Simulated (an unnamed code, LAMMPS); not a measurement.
## Amorphous carbon (96 atoms): cheaper and dearer calculations compared

One fixed geometry of amorphous carbon (96 atoms) is solved on a ladder of settings. A setting counts as converged where the r.m.s. difference of forces stays under 1 % of the r.m.s. force.

Calculated with the unnamed code; Kohn-Sham DFT, PBE, PAW (set soft_2), plane waves.

## 1. The starting structure

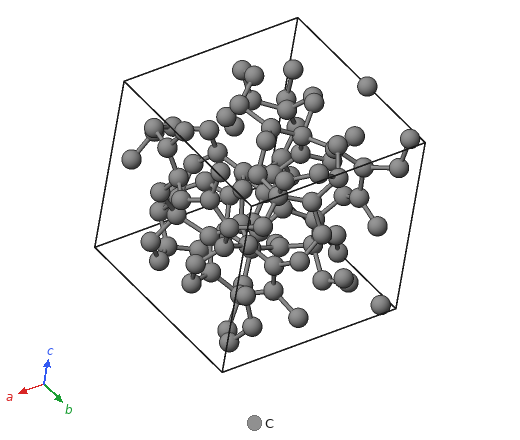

Start, viewed from a free direction; carbon grey. Bonds to atoms that aren't drawn are left out. Some periodic images of atoms are drawn too.

The cell holds 96 atoms: 96 C. Its edges and angles: a = 8.925 Å, b = 8.925 Å, c = 8.925 Å, α = 90.0°, β = 90.0°, γ = 90.0°. 96 atoms (96 C) placed at random at 2.69 g/cm³, melted at 6000 K for 10 ps at fixed volume with the Tersoff potential (Tersoff, Phys. Rev. B 39, 5566 (1989)). Quenched from 6000 K to 700 K at 200 K/ps and fixed volume, held 5 ps.

Before any run, some limits are plain. The quench rate of 200 K/ps is orders of magnitude faster than experiment, which tends to freeze in extra defects. The starting topology of bonds comes from the classical model, and needn't be the one that DFT or experiment would give.

## 2. The classical run that made the cell

A classical potential supplies the starting structure, since it reaches far longer times than DFT.

This step: classical MD, Tersoff potential (Tersoff, Phys. Rev. B 39, 5566 (1989)) (LAMMPS 22 Jul 2025 - Update 4).

in.lmp reads:

```
# melt-quench of C96
units metal
atom_style atomic
boundary p p p
region box block 0 8.9253 0 8.9253 0 8.9253
create_box 1 box
mass 1 12.0110   # C
create_atoms 1 random 96 843835 NULL overlap 1.4 maxtry 2000
pair_style tersoff
pair_coeff * * SiCGe.tersoff C
neigh_modify delay 0 every 1 check yes
thermo_style custom step time temp pe press density
thermo_modify norm yes
timestep 0.0005
thermo 100
min_style cg
minimize 1e-4 1e-4 200 2000
reset_timestep 0
velocity all create 6000 843836 mom yes dist gaussian
fix lim all nve/limit 0.05
fix lan all langevin 6000 6000 0.05 843837 zero yes
thermo 500
run 1000 post no
unfix lim
unfix lan
thermo 3333
fix md all nvt temp 6000 6000 0.05
run 20000 post no
unfix md
thermo 5300
fix md all nvt temp 6000 700 0.05
run 53000 post no
unfix md
thermo 5000
fix md all nvt temp 700 700 0.05
run 10000 post no
unfix md
write_dump all custom glass.dump id type xs ys zs modify sort id
```

Command:

```
$ lmp -in in.lmp -log none -nocite
```

Numbers of over 12 decimals in the logs are rounded to 6 here.

Output:

```text
LAMMPS (22 Jul 2025 - Update 4)
Created orthogonal box = (0 0 0) to (8.9253 8.9253 8.9253)
Created 96 atoms
   Step          Time           Temp          PotEng         Press         Density
         0   0              0             -2.9299971      269139.45      2.6929668
        54   0.027          0             -5.7246746     -31037.776      2.6929668
Minimization stats:
  Stopping criterion = energy tolerance
  Energy initial, next-to-last, final =
     -2.92999714139148  -5.72464095821185  -5.72467461331908
  Force two-norm initial, final = 116.76625 28.246008
  Iterations, force evaluations = 54 93
   Step          Time           Temp          PotEng         Press         Density
         0   0              6000          -5.7246746      79647.57       2.6929668
       500   0.25           6268.4635     -5.5744412      307301.14      2.6929668
[... 5 lines left out ...]
      6666   3.333          5785.1133     -5.7493654      257616.56      2.6929668
      9999   4.9995         6165.5772     -5.723542       131379.02      2.6929668
     13332   6.666          5320.7187     -5.9486932      244117.21      2.6929668
     16665   8.3325         6164.8991     -5.862138       236411.29      2.6929668
     19998   9.999          6264.7045     -5.9752977      223652.08      2.6929668
[... 1 line left out ...]
   Step          Time           Temp          PotEng         Press         Density
[... 12 lines left out ...]
   Step          Time           Temp          PotEng         Press         Density
     74000   37             600.82709     -6.8774959      43304.143      2.6929668
     75000   37.5           649.56596     -6.8551544      58723.932      2.6929668
     80000   40             801.25072     -6.8750009      50109.399      2.6929668
     84000   42             691.59118     -6.8707687      57988.8        2.6929668
```

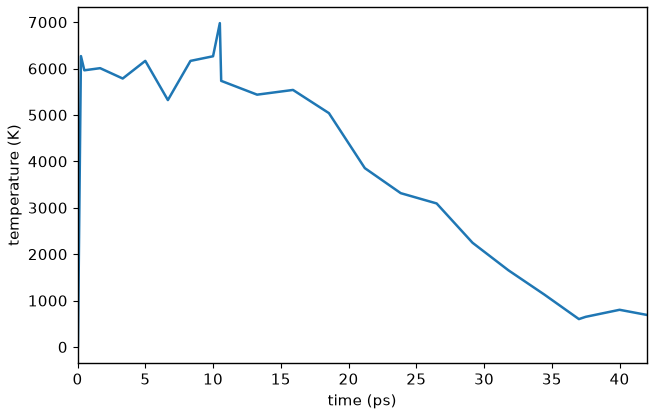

Temperature, plotted against time.

## 3. Plane-wave single point

The first run fixes the reference, at a cutoff of 420 eV.

input.yaml reads:

```yaml
crystal:
  lattice:
    - [8.9253, 0.0, 0.0]
    - [0.0, 8.9253, 0.0]
    - [0.0, 0.0, 8.9253]
  atoms:
    - { symbol: C, position: [0.87398, 0.3101, 0.10376] }
    - { symbol: C, position: [0.7579, 0.4926, 0.34466] }
    - { symbol: C, position: [0.64953, 0.62249, 0.77169] }
    - { symbol: C, position: [0.59474, 0.59645, 0.06643] }
    - { symbol: C, position: [0.4484, 0.24132, 0.28208] }
    - { symbol: C, position: [0.11631, 0.32117, 0.80967] }
    - { symbol: C, position: [0.28972, 0.25558, 0.06824] }
    - { symbol: C, position: [0.16343, 0.1666, 0.13288] }
    - { symbol: C, position: [0.51676, 0.87422, 0.74664] }
    - { symbol: C, position: [0.1322, 0.66146, 0.47508] }
    - { symbol: C, position: [0.72161, 0.20127, 0.3446] }
    - { symbol: C, position: [0.3419, 0.06165, 0.86079] }
    - { symbol: C, position: [0.16038, 0.79747, 0.57755] }
    - { symbol: C, position: [0.94814, 0.65769, 0.7618] }
    - { symbol: C, position: [0.65683, 0.84846, 0.39678] }
    - { symbol: C, position: [0.5701, 0.94537, 0.99034] }
    - { symbol: C, position: [0.46241, 0.45442, 0.85332] }
    - { symbol: C, position: [0.81267, 0.78203, 0.01649] }
    - { symbol: C, position: [0.52241, 0.28095, 0.88666] }
    - { symbol: C, position: [0.57518, 0.24815, 0.59378] }
    - { symbol: C, position: [0.00365, 0.52565, 0.68217] }
    - { symbol: C, position: [0.24316, 0.91592, 0.18798] }
    - { symbol: C, position: [0.95493, 0.31912, 0.82291] }
    - { symbol: C, position: [0.38361, 0.19337, 0.94234] }
    - { symbol: C, position: [0.17425, 0.22631, 0.68202] }
    - { symbol: C, position: [0.16808, 0.24108, 0.39887] }
    - { symbol: C, position: [0.87483, 0.9307, 0.36142] }
    - { symbol: C, position: [0.52626, 0.34292, 0.1716] }
    - { symbol: C, position: [0.85324, 0.98842, 0.20999] }
    - { symbol: C, position: [0.7516, 0.21387, 0.0712] }
    - { symbol: C, position: [0.39224, 0.55075, 0.41576] }
    - { symbol: C, position: [0.87509, 0.72899, 0.50343] }
    - { symbol: C, position: [0.66263, 0.58375, 0.45261] }
    - { symbol: C, position: [0.72673, 0.72616, 0.45651] }
    - { symbol: C, position: [0.3011, 0.11626, 0.70555] }
    - { symbol: C, position: [0.88553, 0.01786, 0.49878] }
    - { symbol: C, position: [0.80828, 0.59893, 0.22742] }
    - { symbol: C, position: [0.98858, 0.68221, 0.40852] }
    - { symbol: C, position: [0.73048, 0.0973, 0.18577] }
    - { symbol: C, position: [0.94447, 0.30762, 0.24389] }
    - { symbol: C, position: [0.49379, 0.95486, 0.60233] }
    - { symbol: C, position: [0.3379, 0.51691, 0.13823] }
    - { symbol: C, position: [0.07231, 0.59259, 0.16334] }
    - { symbol: C, position: [0.60968, 0.27726, 0.04376] }
    - { symbol: C, position: [0.20449, 0.43221, 0.89018] }
    - { symbol: C, position: [0.6185, 0.14653, 0.46562] }
    - { symbol: C, position: [0.50322, 0.50797, 0.18394] }
    - { symbol: C, position: [0.26334, 0.68957, 0.83044] }
    - { symbol: C, position: [0.42352, 0.92103, 0.89042] }
    - { symbol: C, position: [0.84011, 0.33502, 0.38685] }
    - { symbol: C, position: [0.92116, 0.39285, 0.6837] }
    - { symbol: C, position: [0.76348, 0.00636, 0.61119] }
    - { symbol: C, position: [0.14623, 0.93864, 0.50604] }
    - { symbol: C, position: [0.57345, 0.55685, 0.8975] }
    - { symbol: C, position: [0.78883, 0.87159, 0.69972] }
    - { symbol: C, position: [0.31316, 0.50961, 0.79102] }
    - { symbol: C, position: [0.12772, 0.538, 0.59] }
    - { symbol: C, position: [0.15633, 0.00959, 0.10219] }
    - { symbol: C, position: [0.52667, 0.56731, 0.34045] }
    - { symbol: C, position: [0.93785, 0.39475, 0.97178] }
    - { symbol: C, position: [0.33563, 0.78241, 0.94934] }
    - { symbol: C, position: [0.91967, 0.66426, 0.92224] }
    - { symbol: C, position: [0.23592, 0.62654, 0.19424] }
    - { symbol: C, position: [0.7645, 0.12504, 0.73083] }
    - { symbol: C, position: [0.33895, 0.98335, 0.30017] }
    - { symbol: C, position: [0.6324, 0.84666, 0.23608] }
    - { symbol: C, position: [0.0214, 0.0541, 0.73626] }
    - { symbol: C, position: [0.9409, 0.30906, 0.54106] }
    - { symbol: C, position: [0.69044, 0.85576, 0.92626] }
    - { symbol: C, position: [0.32856, 0.29292, 0.40226] }
    - { symbol: C, position: [0.37628, 0.42985, 0.52656] }
    - { symbol: C, position: [0.70564, 0.70781, 0.13437] }
    - { symbol: C, position: [0.90456, 0.90722, 0.07509] }
    - { symbol: C, position: [0.36996, 0.04168, 0.5748] }
    - { symbol: C, position: [0.07646, 0.93759, 0.82972] }
    - { symbol: C, position: [0.258, 0.63356, 0.36111] }
    - { symbol: C, position: [0.15374, 0.78438, 0.74722] }
    - { symbol: C, position: [0.26273, 0.40661, 0.04413] }
    [... 12 atom lines left out ...]
    - { symbol: C, position: [0.90375, 0.77294, 0.66175] }
    - { symbol: C, position: [0.03014, 0.05209, 0.5583] }
    - { symbol: C, position: [0.08386, 0.21298, 0.53302] }
    - { symbol: C, position: [0.27934, 0.77888, 0.11148] }
    - { symbol: C, position: [0.53065, 0.39819, 0.57234] }
    - { symbol: C, position: [0.62565, 0.98109, 0.50974] }
kpoints:
  mp_grid: { grid: [2, 2, 2] }
hamiltonian:
  xc: pbe
scf:
  occupations: { method: fermi_dirac, width: 0.025 }
output:
  forces: true
  stress: true
  populations: true
  dos:
    method: { smearing: { sigma: 0.08 } }
    de: 0.1
    projected: { site_lists: { C: [C] } }
  eigenvalues: true
  write_density: true
  write_potential: true
  volumetric_format: npy
  elf: true
```

Command:

```
$ dft run input.yaml --threads 4 --pin off --max-ram 8192MiB --backend cpu --events-out ev --progress --plain --runs-dir out
```

Output:

```text
Engine: dft, aarch64-unknown-linux-gnu
Pseudopotentials: kind: paw
Pseudopotential: C, paw, valence charge 4, recommended cutoff 420 eV (normal), C.paw
[... 5 lines on functional and potentials left out ...]
Crystal: 96 atoms, lattice volume = 710.998 Å³
Basis set: ecut = 420 eV, 13949 PW (Γ), exchange–correlation on 120×120×120 points (8 copies of the dense FFT grid, shifted against one another)
Bands: 288, of which v1, the nominal top of the filled ones, is band 192 counted from 1 (191 counted from 0)
Symmetry: 1 space group operations
Space group: P1 (ITA 1), of the structure as read, at distance tolerance 8.9e-5 Å
k-points: 8
[... 3 lines on functional and potentials left out ...]
Initial density: superposition of atomic densities (neutral atoms: chi_scale 0, normalization atom), corrected by the library's trained network
Initial wavefunctions: pseudopotential atomic-orbital guess
Functional: x = pbe(κ = 0.804, μ = 0.219515), c = pbe(β = 0.066725)
SCF iter   1: F=—  HF=-23987.378319 eV  |F-HF|=—  |Δ(HF+E_count)|=         —  Δρ=1.67e-2  dr2=3.54e0  ethr=1.77e-3  ⟨swp⟩=6.0  Hψ=10042  notcnv=0  defer=390
preconditioner: auto → Kerker (q_TF=auto, 2.462 Å⁻¹)  [metal: Δε(μ)=0.034 eV  Ē_g=14.340 eV  σ=0.025 eV  W_gap=0.31  n_scr=178 (ndim 8)  ℏωp=27.3 eV  f_vac=0.006  D(μ)=15.17/eV (n_scr^D=80)]
SCF iter   2: F=—  HF=-23987.085626 eV  |F-HF|=—  |Δ(HF+E_count)|=   2.93e-1  Δρ=8.75e-3  dr2=1.32e0  ethr=9.23e-4  ⟨swp⟩=1.0  Hψ=2656  notcnv=0  defer=477
SCF iter   3: F=—  HF=-23986.928076 eV  |F-HF|=—  |Δ(HF+E_count)|=   1.58e-1  Δρ=1.99e-3  dr2=6.03e-2  ethr=3.45e-4  ⟨swp⟩=2.5  Hψ=2351  notcnv=0  defer=619
SCF iter   4: F=—  HF=-23986.924261 eV  |F-HF|=—  |Δ(HF+E_count)|=   3.82e-3  Δρ=5.15e-4  dr2=7.27e-3  ethr=1.57e-5  ⟨swp⟩=2.5  Hψ=2795  notcnv=0  defer=651
SCF iter   5: F=—  HF=-23986.924038 eV  |F-HF|=—  |Δ(HF+E_count)|=   2.23e-4  Δρ=1.90e-4  dr2=8.72e-4  ethr=1.89e-6  ⟨swp⟩=2.1  Hψ=2166  notcnv=0  defer=651
SCF iter   6: F=—  HF=-23986.924076 eV  |F-HF|=—  |Δ(HF+E_count)|=   3.74e-5  Δρ=6.10e-5  dr2=6.54e-5  ethr=2.27e-7  ⟨swp⟩=2.8  Hψ=3390  notcnv=0  defer=651
SCF iter   7: F=—  HF=-23986.923388 eV  |F-HF|=—  |Δ(HF+E_count)|=   6.88e-4  Δρ=1.94e-5  dr2=8.67e-6  ethr=1.70e-8  ⟨swp⟩=2.9  Hψ=3969  notcnv=0  defer=651
SCF iter   8: F=—  HF=-23986.923389 eV  |F-HF|=—  |Δ(HF+E_count)|=   1.29e-6  Δρ=6.91e-6  dr2=1.28e-6  ethr=2.26e-9  ⟨swp⟩=2.8  Hψ=3119  notcnv=0  defer=651
SCF iter   9: F=—  HF=-23986.923389 eV  |F-HF|=—  |Δ(HF+E_count)|=   1.92e-7  Δρ=2.51e-6  dr2=2.05e-7  ethr=3.34e-10  ⟨swp⟩=2.9  Hψ=3233  notcnv=0  defer=651
SCF iter  10: F=-23986.923389 eV  HF=-23986.923389 eV  |F-HF|=1.17e-8  |Δ(HF+E_count)|=   2.24e-8  Δρ=1.03e-6  dr2=3.17e-8  ethr=2.60e-11  ⟨swp⟩=20.4  Hψ=19167  notcnv=0
SCF 1 converged in 10 iterations: F = -23986.923389 eV  dr2 = 3.17e-8
  greatest PAW one-centre occupation: 0.705 electrons in one spin orbital (limit 2), on the C atom at site 33 (counted from 0), in its partial waves of l = 0
SCF converged after 10 iterations
Free energy (F): -23986.923389 eV
Harris-Foulkes:  -23986.923389 eV  (|F-HF|=1.17e-8)
Internal energy: -23986.882488 eV  (E = F + TS)
E sigma→0 (E₀):  -23986.902939 eV
Entropy (-TS):   -0.040901 eV (-0.426 meV/atom)
Fermi energy:    9.443073 eV
--- Per-component energies (eV) ---
  E_band       = 192.690736
  E_kinetic    = 8613.782752
  E_local      = -10666.638439  (includes V_loc(G=0)·N_el)
  E_nonlocal   = 2593.383949
  E_hartree    = 2974.183664
  E_xc         = -4581.643093
  E_vxc        = -5676.082881  (∫ρ·V_xc dr)
  E_paw        = -9510.546593  (= ΣΔE_a)
  E_vpaw       = -620.119273  (= ΣTr[D̂ρ^β])
  E_aug_tail   = 0.000700  (compensation charges beyond the density's cutoff)
  E_ewald      = -13409.405428
  E_smearing   = -0.040901  (= −TS)
  E_closure    = -0.000000  (closes the sum)
  Σ components = -23986.923389   (vs F -23986.923389, Δ=0.00e0)
--- Forces (eV/Å), atoms counted from 1 ---
  atom   1  C      1.06583951     1.32912534    -4.97529216
  atom   2  C      1.75995838    -0.57677453     0.54306237
  atom   3  C     -1.63311121    -0.78244873    -2.84658641
  atom   4  C     -0.19625714    -0.84993872    -3.63297134
  atom   5  C     -0.70491382     0.50292912    -1.23740280
  atom   6  C      2.88544594    -0.38484921    -1.02740729
  atom   7  C     -0.70496235    -4.61562897    -1.77600467
  atom   8  C      3.09421029     2.74936122    -1.91988334
  atom   9  C     -2.41732867     2.63218164    -3.45538319
  atom  10  C      3.58050794    -0.03321636     0.13523003
  atom  11  C     -0.61053591    -1.21291289     3.04518385
  atom  12  C     -0.07185440     1.86787806    -2.38869589
  atom  13  C     -0.95071763     0.18974448     1.42989364
  atom  14  C     -1.34674853     1.06466305     1.54784682
[...]
atom  95  C     -0.91282491    -0.42024244     2.15163465
  atom  96  C     -0.10367112     1.24530718    -1.09119675
  max |Σ_I F_I| component: 2.13e-5 eV/Å
--- Stress (GPa, compression-positive) ---
        4.988316       3.233010       2.231440
        3.233011       3.740389      -7.979146
        2.231440      -7.979146     -14.175075
  P = ⅓ Tr σ = -1.8155 GPa (-18.155 kbar)
--- Band table (eV; the first three rows and the last of 8) ---
  k-point 0: bands = ["-11.2241", "-10.4676", "-10.2958", "-9.9589", [... 272 levels ...], "18.4721", "18.6120", "18.6454", "18.6663", "18.7348", "18.7559", "18.8030", "18.8528", "18.9513", "19.0431", "19.0979", "19.2122"]
[...]
--- Löwdin populations: 96 sites ---
  site symbol       q [e]
     0      C      3.9674
     1      C      3.9309
     2      C      4.0194
[...]
95      C      3.9437
  spilling = 0.007092 (of n_electrons = 384.000000)
```

Run time: 68 s. Hardware: 4 threads of Arm Neoverse V2, shared host; peak memory 4.5 GiB.

Reading the cycles: dr2 is the Hartree energy of the density residual (eV), the measure of convergence; HF is the Harris–Foulkes estimate of the energy, which meets the free energy F at convergence.

Numbers from this run:

* free energy: -23986.9234 eV
* free energy per atom: -249.8638 eV/atom
* SCF cycles: 10
* pressure: -1.815 GPa
* r.m.s. force component: 1.862 eV/Å
* longest force: 7.727 eV/Å
* Fermi energy: 9.443 eV
* levels partly filled by over 2 per cent: 15
* spilling of the projection: 0.007092

The r.m.s. force component of 1.9 eV/Å and the pressure of -1.8 GPa set the scale for the differences below.

## 4. Functional revPBE

This functional strengthens the gradient correction of exchange, which tends to weaken binding against PBE.

This step: Kohn-Sham DFT, revPBE, PAW (set soft_2), plane waves (unnamed code).

input.yaml, the sections that differ from step 3:

```yaml
hamiltonian:
  xc: revpbe
output:
  forces: true
  stress: true
  populations: intrinsic
  dos:
    method: { smearing: { sigma: 0.08 } }
    de: 0.1
    projected: { site_lists: { C: [C] } }
  eigenvalues: true
# crystal, kpoints, scf: as in step 3
```

Output:

```text
[...]
Crystal: 96 atoms, lattice volume = 710.998 Å³
Basis set: ecut = 420 eV, 13949 PW (Γ), exchange–correlation on 120×120×120 points (8 copies of the dense FFT grid, shifted against one another)
Bands: 288, of which v1, the nominal top of the filled ones, is band 192 counted from 1 (191 counted from 0)
Symmetry: 1 space group operations
[...]
k-points: 8
[...]
SCF iter   1: F=—  HF=-24075.719868 eV  |F-HF|=—  |Δ(HF+E_count)|=         —  Δρ=1.69e-2  dr2=3.55e0  ethr=1.77e-3  ⟨swp⟩=6.0  Hψ=9930  notcnv=0  defer=407
[...]
SCF iter   9: F=—  HF=-24075.302012 eV  |F-HF|=—  |Δ(HF+E_count)|=   1.12e-6  Δρ=3.81e-6  dr2=4.61e-7  ethr=7.32e-10  ⟨swp⟩=2.0  Hψ=2660  notcnv=0  defer=651
SCF iter  10: F=-24075.302012 eV  HF=-24075.302012 eV  |F-HF|=2.07e-9  |Δ(HF+E_count)|=   1.68e-7  Δρ=1.54e-6  dr2=6.02e-8  ethr=2.60e-11  ⟨swp⟩=16.5  Hψ=13558  notcnv=0
SCF 1 converged in 10 iterations: F = -24075.302012 eV  dr2 = 6.02e-8
[...]
SCF converged after 10 iterations
Free energy (F): -24075.302012 eV
[...]
Internal energy: -24075.261581 eV  (E = F + TS)
E sigma→0 (E₀):  -24075.281796 eV
Entropy (-TS):   -0.040431 eV (-0.421 meV/atom)
Fermi energy:    9.538232 eV
[...]
Σ components = -24075.302012   (vs F -24075.302012, Δ=0.00e0)
--- Forces (eV/Å), atoms counted from 1 ---
  atom   1  C      1.06707776     1.35935099    -5.00880472
  atom   2  C      1.74565005    -0.62162581     0.54443738
  atom   3  C     -1.59226235    -0.81932550    -2.90167479
  atom   4  C     -0.20179780    -0.85446770    -3.66361821
[...]
atom  96  C     -0.10737595     1.22014084    -1.12428564
  max |Σ_I F_I| component: 7.60e-5 eV/Å
--- Stress (GPa, compression-positive) ---
        8.438061       3.167527       2.212224
        3.167528       7.153198      -7.921108
        2.212224      -7.921108     -10.551946
  P = ⅓ Tr σ = 1.6798 GPa (16.798 kbar)
--- Band table (eV; the first three rows and the last of 8) ---
[...]
--- intrinsic populations: 96 sites ---
  site symbol       q [e]
     0      C      3.9980
     1      C      3.9578
     2      C      4.0468
[...]
95      C      3.9677
  spilling = 0.000000 (of n_electrons = 384.000000)
```

Wall time 61 s (4 threads); peak memory 4.5 GiB.

Forces differ from the reference by 27 meV/Å r.m.s., 1.4 % of their size; the pressure by +3.5 GPa.

[end of part 1 of 4]

[Logs are printed without paths, hosts, clocks, repeated set-up lines and the standing remarks that a program may print on its own settings, such as how far it seeks lower states.]

[Hosts, paths, dates, database ids (printed as entryN), source tags and the programs' standing remarks are cut or masked in the printed files.]
